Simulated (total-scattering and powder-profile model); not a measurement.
# SrV₆O₁₁: how vibrations blur the distances

SrV₆O₁₁ in the hexagonal space group P6₃/mmc, with a = 5.807 Å and c = 13.190 Å. G(r) was computed for X-rays from the same positions with three strengths of thermal motion, and cut at Q = 18 Å⁻¹.

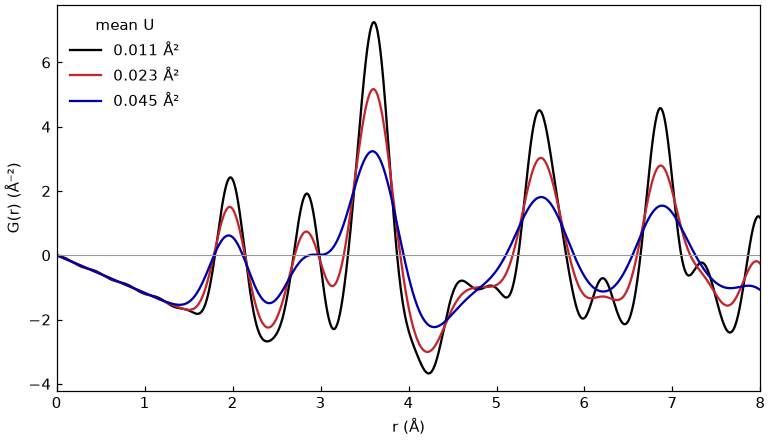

The highest peak shown, at 3.61 Å, sinks from 7.3 to 3.2 Å⁻² as the mean square displacement of the atoms (along one direction) goes from 0.011 to 0.045 Å². A pair's distance spreads by the displacements of both atoms, so its peak has the variance Uᵢ + Uⱼ; the number of pairs, and with it the area, stays. The model lets near neighbours move partly together, which keeps the first peaks sharper than the far ones.
